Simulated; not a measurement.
**The valence band of HfO2 as photoemission sees it**

Aim: the valence spectrum of HfO2 from He I to hard X-rays, and which orbitals make each feature.

Program: an electronic-structure code. Level of theory: DFT, PBEsol, plane-wave PAW, default files, scalar-relativistic, in the first sound run; inputs show where later runs differ. Results are calculated unless marked as measured.

## 1. Starting point

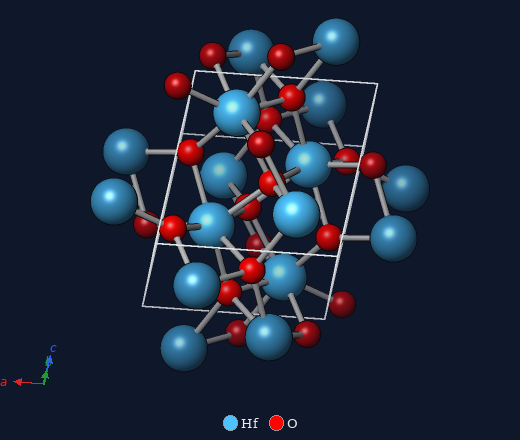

The cell as given, from a free direction (hafnium blue, oxygen red). Some periodic images of atoms are drawn too.

## 2. Self-consistent run, DOS and bands

First the ground state, then the DOS by atom and shell, which the cross sections turn into spectra. The DOS is taken on a denser mesh than the density.

Contents of input.yaml:

```yaml
crystal:
  lattice:
    - [5.118, 0.0, 0.0]
    - [0.0, 5.1857, 0.0]
    - [-0.8586630598, 0.0, 5.2138671406]
  atoms:
    - { symbol: Hf, position: [0.2755, 0.4603, 0.708] }
    - { symbol: Hf, position: [0.7245, 0.9603, 0.792] }
    - { symbol: Hf, position: [0.7245, 0.5397, 0.292] }
    - { symbol: Hf, position: [0.2755, 0.0397, 0.208] }
    - { symbol: O, position: [0.0742, 0.1684, 0.8467] }
    - { symbol: O, position: [0.9258, 0.6684, 0.6533] }
    - { symbol: O, position: [0.9258, 0.8316, 0.1533] }
    - { symbol: O, position: [0.0742, 0.3316, 0.3467] }
    - { symbol: O, position: [0.4487, 0.7419, 0.9801] }
    - { symbol: O, position: [0.5513, 0.2419, 0.5199] }
    - { symbol: O, position: [0.5513, 0.2581, 0.0199] }
    - { symbol: O, position: [0.4487, 0.7581, 0.4801] }
kpoints:
  mp_grid: { grid: [6, 4, 4] }
  band_path:
    path:
      - [0.0, 0.0, 0.0]
      - [0.0, 0.5, 0.0]
      - [0.0, 0.5, 0.5]
      - [0.0, 0.0, 0.5]
      - [0.0, 0.0, 0.0]
      - [-0.5, 0.0, 0.5]
      - [-0.5, 0.5, 0.5]
      - [0.0, 0.5, 0.0]
      - [-0.5, 0.5, 0.0]
      - [-0.5, 0.0, 0.0]
    npoints: 10
scf:
  occupations: { method: fermi_dirac, width: 0.02 }
  n_extra_bands: 28
hamiltonian:
  xc: pbesol
  pseudopotentials: { kind: paw }
output:
  forces: true
  stress: true
  dos:
    projected: true
    de: 0.05
    e_range: [-30, 12]
    nscf_kmesh: { grid: [8, 8, 8] }
  fatbands: true
```

The run is started by

```bash
> dft run input.yaml --threads 4 --pin off --max-ram 8192MiB --backend cpu --events-out ev --progress --plain --runs-dir out
```

Numbers of over 12 decimals in the logs are rounded to 6 here.

Output:

```text
scf.n_extra_bands = 28 over 76 filled bands (N_el = 152.0): the run solves 104 bands
Engine: dft, aarch64-unknown-linux-gnu
Pseudopotentials: kind: paw
Pseudopotential: Hf, paw, valence charge 26, recommended cutoff 420 eV (normal), Hf.paw
Pseudopotential: O, paw, valence charge 6, recommended cutoff 420 eV (normal), O.paw
Functional definition: PBEsol
  exchange = pbesol_x
  correlation = pbesol_c
Crystal: 12 atoms, lattice volume = 138.378 Å³
Basis set: ecut = 420 eV, 2699 PW (Γ), exchange–correlation on 72×72×72 points (8 copies of the dense FFT grid, shifted against one another)
Bands: 104, of which v1, the nominal top of the filled ones, is band 76 counted from 1 (75 counted from 0)
Symmetry: 4 space group operations
Space group: P21/c (ITA 14), of the structure as read, at distance tolerance 5.2e-5 Å
k-points: 42 of 96
Non-local potential: Hf, projectors of the file, l = 0: 3, l = 1: 2, l = 2: 2, l = 3: 3
Non-local potential: O, projectors of the file, l = 0: 2, l = 1: 2, l = 2: 1
PAW form: soft (Blöchl's): semilocal exchange-correlation on the pseudo side does not see the compensation charge
PAW frozen core: Hf, regenerated for the run's functional, and the local potential with it (the file was generated under x = pbe(κ = 0.804, μ = 0.219515), c = pbe(β = 0.066725))
PAW frozen core: O, regenerated for the run's functional, and the local potential with it (the file was generated under x = pbe(κ = 0.804, μ = 0.219515), c = pbe(β = 0.066725))
PAW one-centre angular grid: Hf, 590 points (default); XC on 64 Gauss nodes
PAW one-centre angular grid: O, 110 points (default); XC on 64 Gauss nodes
Initial density: superposition of atomic densities (neutral atoms: chi_scale 0, normalization atom), corrected by the library's trained network
Initial wavefunctions: pseudopotential atomic-orbital guess
Functional: x = pbesol(κ = 0.804, μ = 0.123457), c = pbesol(β = 0.046)
SCF iter   1: F=—  HF=-66901.211893 eV  |F-HF|=—  |Δ(HF+E_count)|=         —  Δρ=1.85e-2  dr2=3.88e-1  ethr=1.77e-3  ⟨swp⟩=5.6  Hψ=13835  notcnv=0  defer=557
preconditioner: auto → Resta (q_TF=auto, 2.771 Å⁻¹)  ε∞=4.5  [insulator: Δε(μ)=3.841 eV  Ē_g=20.180 eV  σ=0.020 eV  W_gap=1.00  n_scr=52 (ndim 8)  ℏωp=37.9 eV  f_vac=0.076  D(μ)=0.00/eV (n_scr^D=0)  ε∞_Penn≈4.5]
SCF iter   2: F=—  HF=-66901.114052 eV  |F-HF|=—  |Δ(HF+E_count)|=   9.78e-2  Δρ=3.20e-3  dr2=5.63e-3  ethr=2.55e-4  ⟨swp⟩=2.0  Hψ=7020  notcnv=0  defer=918
SCF iter   3: F=—  HF=-66901.113793 eV  |F-HF|=—  |Δ(HF+E_count)|=   2.58e-4  Δρ=1.50e-3  dr2=1.52e-3  ethr=3.71e-6  ⟨swp⟩=2.0  Hψ=6208  notcnv=0  defer=918
SCF iter   4: F=—  HF=-66901.114246 eV  |F-HF|=—  |Δ(HF+E_count)|=   4.52e-4  Δρ=5.88e-4  dr2=3.23e-4  ethr=1.00e-6  ⟨swp⟩=2.9  Hψ=7573  notcnv=0  defer=918
SCF iter   5: F=—  HF=-66901.114150 eV  |F-HF|=—  |Δ(HF+E_count)|=   9.55e-5  Δρ=1.32e-4  dr2=2.03e-5  ethr=2.13e-7  ⟨swp⟩=2.2  Hψ=6546  notcnv=0  defer=918
SCF iter   6: F=—  HF=-66901.114162 eV  |F-HF|=—  |Δ(HF+E_count)|=   1.13e-5  Δρ=3.03e-5  dr2=1.14e-6  ethr=1.34e-8  ⟨swp⟩=2.0  Hψ=6642  notcnv=0  defer=918
SCF iter   7: F=—  HF=-66901.114162 eV  |F-HF|=—  |Δ(HF+E_count)|=   5.61e-7  Δρ=2.47e-5  dr2=7.08e-7  ethr=6.58e-11  ⟨swp⟩=10.6  Hψ=23011  notcnv=0
SCF iter   8: F=-66901.114162 eV  HF=-66901.114162 eV  |F-HF|=1.34e-9  |Δ(HF+E_count)|=   1.05e-7  Δρ=5.12e-6  dr2=3.99e-8  ethr=6.58e-11  ⟨swp⟩=3.2  Hψ=15340  notcnv=0
SCF 1 converged in 8 iterations: F = -66901.114162 eV  dr2 = 3.99e-8
  greatest PAW one-centre occupation: 0.999 electrons in one spin orbital (limit 2), on the Hf atom at site 3 (counted from 0), in its partial waves of l = 3
NSCF: frozen V_eff on 91 k-points
NSCF: frozen V_eff on 170 k-points
SCF converged after 8 iterations
Free energy (F): -66901.114162 eV
Harris-Foulkes:  -66901.114162 eV  (|F-HF|=1.34e-9)
Internal energy: -66901.114162 eV  (E = F + TS)
E sigma→0 (E₀):  -66901.114162 eV
Fermi energy:    15.994662 eV
--- Per-component energies (eV) ---
  E_band       = -6.254552
  E_kinetic    = 3084.809722
  E_local      = -24609.836703  (includes V_loc(G=0)·N_el)
  E_nonlocal   = -4562.281618
  E_hartree    = 11246.370947
  E_xc         = -1773.360394
  E_vxc        = -1811.788629  (∫ρ·V_xc dr)
  E_paw        = -28446.760721  (= ΣΔE_a)
  E_vpaw       = 5400.076645  (= ΣTr[D̂ρ^β])
  E_aug_tail   = 0.019787  (compensation charges beyond the density's cutoff)
  E_ewald      = -21845.361851
  E_core_change = 5.286670  (= ΣΔE_core)
  E_smearing   = -0.000000  (= −TS)
  E_closure    = 0.000000  (closes the sum)
  Σ components = -66901.114162   (vs F -66901.114162, Δ=0.00e0)
--- Forces (eV/Å), atoms counted from 1 ---
  atom   1  Hf     0.19655409    -0.05335589     0.05076109
  atom   2  Hf    -0.19655409    -0.05335589    -0.05076109
  atom   3  Hf    -0.19655409     0.05335589    -0.05076109
  atom   4  Hf     0.19655409     0.05335589     0.05076109
  atom   5  O     -0.39209013    -0.19269257    -0.09590677
  atom   6  O      0.39209013    -0.19269257     0.09590677
  atom   7  O      0.39209013     0.19269257     0.09590677
  atom   8  O     -0.39209013     0.19269257    -0.09590677
  atom   9  O     -0.07372440     0.03435402    -0.07604575
  atom  10  O      0.07372440     0.03435402     0.07604575
  atom  11  O      0.07372440    -0.03435402     0.07604575
  atom  12  O     -0.07372440    -0.03435402    -0.07604575
  max |Σ_I F_I| component: 7.63e-17 eV/Å
--- Stress (GPa, compression-positive) ---
       -1.643331       0.000000       0.030547
        0.000000      -2.232064       0.000000
        0.030546       0.000000      -0.973299
  P = ⅓ Tr σ = -1.6162 GPa (-16.162 kbar)
--- Band table (eV; the first three rows and the last of 42) ---
  k-point 0: bands = [... 72 lower, 13.4693, 13.4872, 13.8274, 13.9667, 18.4401, 19.0264, 19.2058, 19.4238, ... 24 higher]
  k-point 1: bands = [... 72 lower, 13.1834, 13.4119, 13.6460, 13.7524, 18.5382, 18.8982, 19.0268, 19.4642, ... 24 higher]
  k-point 2: bands = [... 72 lower, 13.1772, 13.1772, 13.4930, 13.4930, 18.7080, 18.7080, 19.1536, 19.1536, ... 24 higher]
  k-point 41: bands = [... 72 lower, 12.9512, 12.9512, 13.2456, 13.2456, 18.5064, 18.5064, 19.2125, 19.2125, ... 24 higher]
```

Wall time 66 s (4 threads of Arm Neoverse V2, shared host); peak memory 1.4 GiB.

In the SCF lines HF is the Harris–Foulkes energy and dr2 the Hartree energy of the density residual, in eV; the loop may stop once dr2 is under the threshold and the program's other checks hold. Hψ counts applications of the Hamiltonian.

Numbers from this step:

```
free energy                                    : -66901.1142 eV
Fermi energy                                   : 15.99 eV
symmetry operations                            : 4
pressure                                       : -1.616 GPa
gap on the k-mesh                              : 4.045 eV
zero of energy                                 : valence-band maximum
share of occupied states in no projected shell : 0.003 of the occupied states in the window
gap on the path                                : 4.045 eV
least direct gap on the path                   : 4.141 eV
valence top on path                            : 0 eV
```

Electronic bands along the path, in eV, zero at the valence-band maximum; v1 is the highest filled band, c1 the lowest empty one:

| point | v4 | v3 | v2 | v1 | c1 | c2 | c3 | c4 |
| --- | --- | --- | --- | --- | --- | --- | --- | --- |
| Γ | -0.50 | -0.48 | -0.14 | 0.00 | 4.47 | 5.06 | 5.24 | 5.46 |
| Z | -0.79 | -0.79 | -0.41 | -0.41 | 5.04 | 5.04 | 5.54 | 5.54 |
| D | -0.91 | -0.91 | -0.60 | -0.60 | 4.93 | 4.93 | 5.08 | 5.08 |
| B | -0.79 | -0.79 | -0.47 | -0.47 | 4.74 | 4.74 | 5.19 | 5.19 |
| Γ | -0.50 | -0.48 | -0.14 | 0.00 | 4.47 | 5.06 | 5.24 | 5.46 |
| A | -0.94 | -0.94 | -0.50 | -0.50 | 4.37 | 4.37 | 5.51 | 5.51 |
| E | -1.02 | -1.02 | -0.72 | -0.72 | 4.54 | 4.54 | 5.25 | 5.25 |
| Z | -0.79 | -0.79 | -0.41 | -0.41 | 5.04 | 5.04 | 5.54 | 5.54 |
| C2 | -0.86 | -0.86 | -0.57 | -0.57 | 4.77 | 4.77 | 5.24 | 5.24 |
| Y2 | -0.66 | -0.54 | -0.47 | -0.10 | 4.04 | 5.11 | 5.21 | 5.23 |

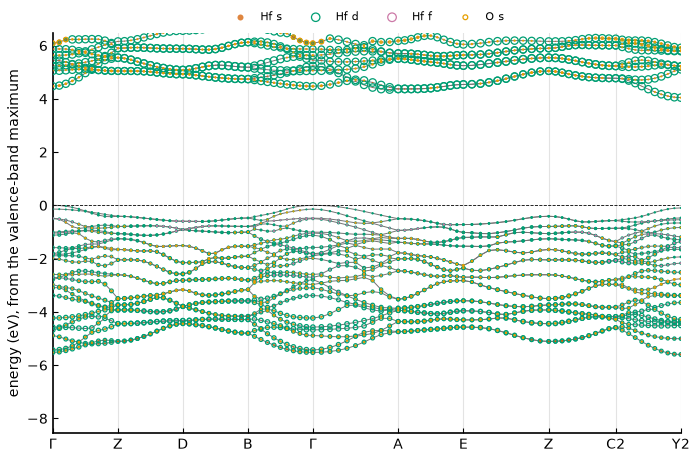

Electronic bands along the path; dots are coloured as in the legend, and their area grows with the weight.

The DOS has structure finer than the step of the table below, so its rows give means over 2.5 eV, whole bins alone (the curve runs from -19.5 to 12.4 eV). Peaks (eV: height): total -10.09: 500; Hf 4f -10.09: 498; O 2p -4.29: 9.68, -1.49: 12.6, -0.99: 13.4, -0.79: 13.7; Hf 5d 5.41: 8.34, 5.71: 8.09, 6.21: 7.81, 6.61: 6.57; Hf 6s -17.19: 0.696, 10.01: 0.702, 11.01: 1.02, 11.61: 0.941.

* holds the states left over by the projection beside any projected weight of its own. The DOS by E, zero at the valence-band maximum; means over each step; values in states/eV/cell:

```csv
E (eV),total,Hf 4f,O 2p,Hf 5d,Hf 6s,Hf 6p*,O 2s
-17.5,3.38,0.0121,0.0137,0.413,0.297,0.0737,2.57
-15.0,3.02,0.0264,0.00676,0.315,0.0563,0.106,2.50
-12.5,0,0,0,0,0,0,0
-10.0,22.4,22.3,0.0828,0.0134,0.00454,0.00280,0.0251
-7.5,0,0,0,0,0,0,0
-5.0,5.20,0.0161,3.62,1.26,0.186,0.0643,0.0444
-2.5,9.39,0.0478,7.67,1.26,0.150,0.165,0.104
0.0,4.62,0.0203,4.26,0.231,0.0157,0.0769,0.0162
2.5,0,0,0,0,0,0,0
5.0,5.33,0.00150,0.637,4.35,0.109,0.150,0.0856
7.5,6.62,0.00153,0.906,4.50,0.352,0.338,0.524
10.0,5.53,0.00147,1.14,2.99,0.576,0.560,0.265
```

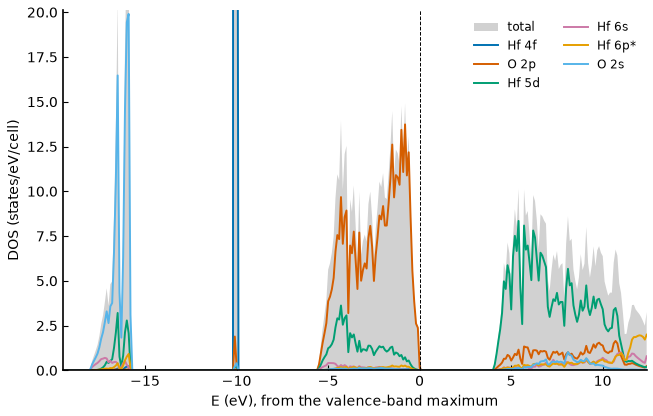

DOS, plotted against E. The peaks of deep states run off the scale.

Sums over each group's atoms; a table of it gives point samples, which can step over narrow peaks. The DOS of the group by E, zero at the valence-band maximum; values in states/eV:

```
E (eV)  Hf1: Hf 4f  O9: O 2p  O5: O 2p  Hf1: Hf 5d  Hf1: Hf 6s  O9: O 2s  O5: O 2s
   -15           0         0         0           0           0         0         0
   -10         218     0.374     0.438       0.132      0.0445     0.101     0.144
    -5      0.0184      2.31      1.17        1.13       0.362    0.0195    0.0286
     0     0.00263    0.0720     0.918      0.0120     0.00126    4.8e-4   0.00102
     5     0.00206     0.331     0.371        4.94       0.139    0.0287    0.0484
    10     0.00160     0.601     0.734        3.31       0.638    0.0925     0.157
```

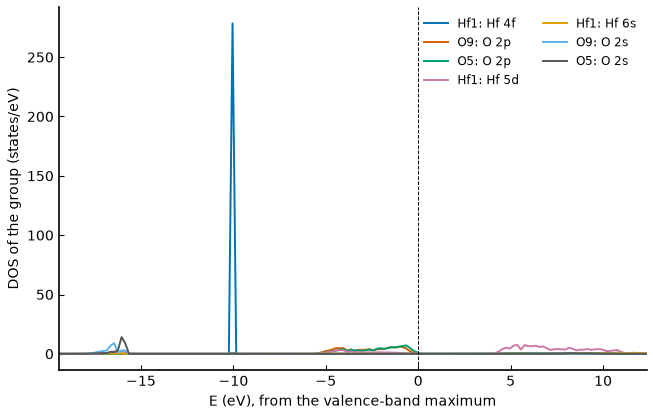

DOS of the group against E.

This run's widths, added to any smearing of the DOS itself: Gaussian 0.2 eV, Lorentzian 0.2 eV plus 0.03 an eV of depth. Intensity against binding energy, zero at the valence-band maximum; values in % of the maximum within 13 eV:

```
binding energy (eV)  21.2 eV  40.8 eV  100 eV  1486.7 eV  5950 eV
                  0     15.9     16.2    2.13      0.126    0.220
                  2     83.7     79.1    9.83      0.587     1.87
                  4     83.5     70.8    8.22      0.819     3.04
                  6     4.32     3.87   0.860      0.457    0.582
                  8    0.878     1.31    1.72       1.62     1.65
                 10        -     27.8    92.3       92.3     92.3
                 12        -     1.01    2.01       1.93     1.98
                 14        -     1.09   0.765      0.526    0.703
                 16        -     20.5    7.43       1.85     6.12
                 18        -     2.46   0.981      0.307    0.881
```

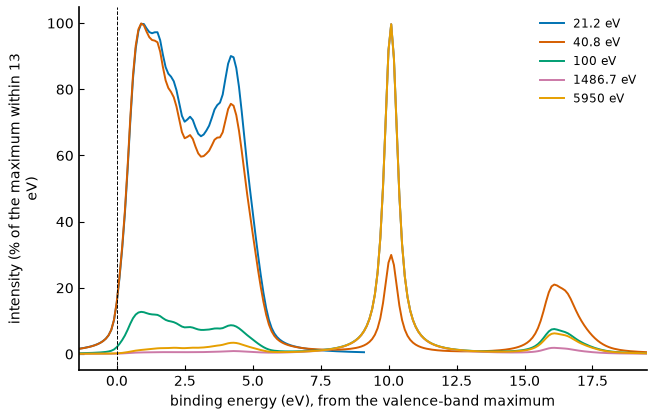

Intensity against binding energy.

Maxima picked by a test of local sharpness, so broad peaks and shoulders can be missing; peaks within 0.45 eV of a curve's cut are left out. Valence peaks, by row:

```
photon energy (eV)  binding energy (eV)  height (% of the maximum within 13 eV)  main shell  its share (%)
              21.2                4.218                                    90.3        O 2p           63.9
              21.2                2.718                                   71.73        O 2p          77.14
              21.2                1.468                                   97.46        O 2p          85.27
              21.2               0.9183                                     100        O 2p          90.23
              40.8                16.12                                   21.01        O 2s          70.85
              40.8                10.07                                   30.05       Hf 4f          90.37
              40.8                4.218                                   75.75        O 2p          80.66
              40.8                2.668                                    66.2        O 2p          88.76
              40.8               0.9183                                     100        O 2p          95.54
               100                16.07                                   7.574        O 2s          93.26
               100                10.07                                     100       Hf 4f          99.57
               100                4.218                                   8.715        O 2p          90.94
               100               0.9183                                   12.75        O 2p          97.18
              1487                10.07                                     100       Hf 4f          99.96
              5950                16.07                                   6.258        O 2s          74.24
              5950                10.07                                     100       Hf 4f          99.85
```

Shapes are the site's partial DOS without matrix elements, which overweights lines from ligand s bands. Table of intensity by emission energy less the core level's binding energy, zero at the valence-band maximum; read off at these points; values in % of the unpolarised maximum:

```
emission energy less the core level's binding energy (eV)  Hf L-beta5     O K  O K, E along x  O K, E along y  O K, E along z
                                                    -19.0        18.2  0.0659          0.0673          0.0647          0.0656
                                                    -18.0        25.0   0.114           0.122           0.107           0.111
                                                    -17.0        31.3   0.255           0.271           0.239           0.256
                                                    -16.3        33.0   0.285           0.311           0.256           0.289
                                                    -16.0        32.8   0.260           0.283           0.232           0.264
                                                    -15.0        28.6   0.134           0.138           0.130           0.136
                                                    -14.0        23.1   0.131           0.132           0.131           0.131
                                                    -13.0        19.4   0.159           0.159           0.160           0.159
                                                    -12.0        17.9   0.217           0.217           0.220           0.216
                                                    -11.0        18.3   0.501           0.503           0.513           0.487
                                                    -10.0        20.4    1.73            1.73            1.78            1.68
                                                     -9.0        24.7   0.581           0.575           0.591           0.577
                                                     -8.0        32.2   0.668           0.655           0.680           0.668
                                                     -7.0        44.5    1.17            1.13            1.20            1.18
                                                     -6.0        63.0    4.13            3.71            4.29            4.39
                                                     -5.0        84.4    33.5            30.1            36.7            33.5
                                                     -4.0        98.4    63.1            68.0            60.1            61.2
                                                     -3.5       100.0    60.1            63.3            57.5            59.6
                                                     -3.0        98.2    60.9            60.5            61.6            60.4
                                                     -2.0        86.9    80.1            77.7            81.0            81.6
                                                     -1.0        69.5    99.1             101            95.9             100
                                                      0.0        50.8    25.8            25.0            26.4            26.0
                                                      1.0        35.6    2.06            2.03            2.07            2.08
```

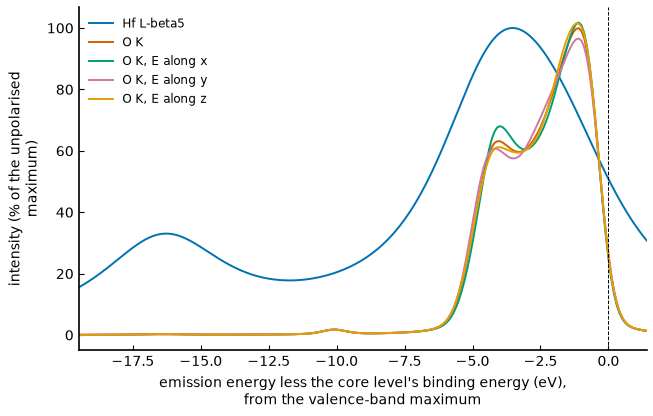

Intensity, plotted against emission energy less the core level's binding energy.

Recipe: projected DOS times atomic cross section and asymmetry factor (unpolarised light, 54.7° from the beam), occupied states only, Fermi edge at 300 K, a Lorentzian width of 0.2 eV growing by 0.03 eV per eV of binding energy, and a resolution of 0.2 eV. Curves are cut 10 eV under the photon energy, above any shell that the free atom's threshold puts out of reach, or at the lower edge of the window: 9.1 eV at 21.2 eV, 19.5 eV at 40.8 eV, 19.5 eV at 100 eV, 19.5 eV at 1486.7 eV and 19.5 eV at 5950 eV. A star in tables and legends marks shells that hold the states left over by the projection (0.3 % of the filled ones), a stand-in for orbitals that the files don't project on. Matrix elements of the solid and inelastic losses aren't modelled, nor non-dipole terms, which matter above 3 keV.

How the area divides among the shells (%):

```csv
shell,21.2 eV,40.8 eV,100 eV,1486.7 eV,5950 eV
Hf 5d,22.3,11.5,1.1,2.0,9.3
Hf 4f,0.0,5.4,59.5,94.5,80.7
O 2s,0.0,6.4,9.2,2.8,8.2
O 2p,77.6,76.6,30.1,0.6,0.4
```

At this level the gap is 4.05 eV on the path.

[end of part 1 of 3]

[Logs are printed without paths, hosts, clocks, repeated set-up lines and the standing remarks that a program may print on its own settings, such as how far it seeks lower states.]

[Hosts, paths, dates, database ids (printed as entryN), source tags and the programs' standing remarks are cut or masked in the printed files.]

[Maps of the electrostatic potential energy from the program leave out the sawtooth potential of an applied field or a dipole correction, so their vacuum need not be flat; work functions include it.]

[Peak lists hold at most the 14 tallest peaks of each spectrum; further lines can be left out.]
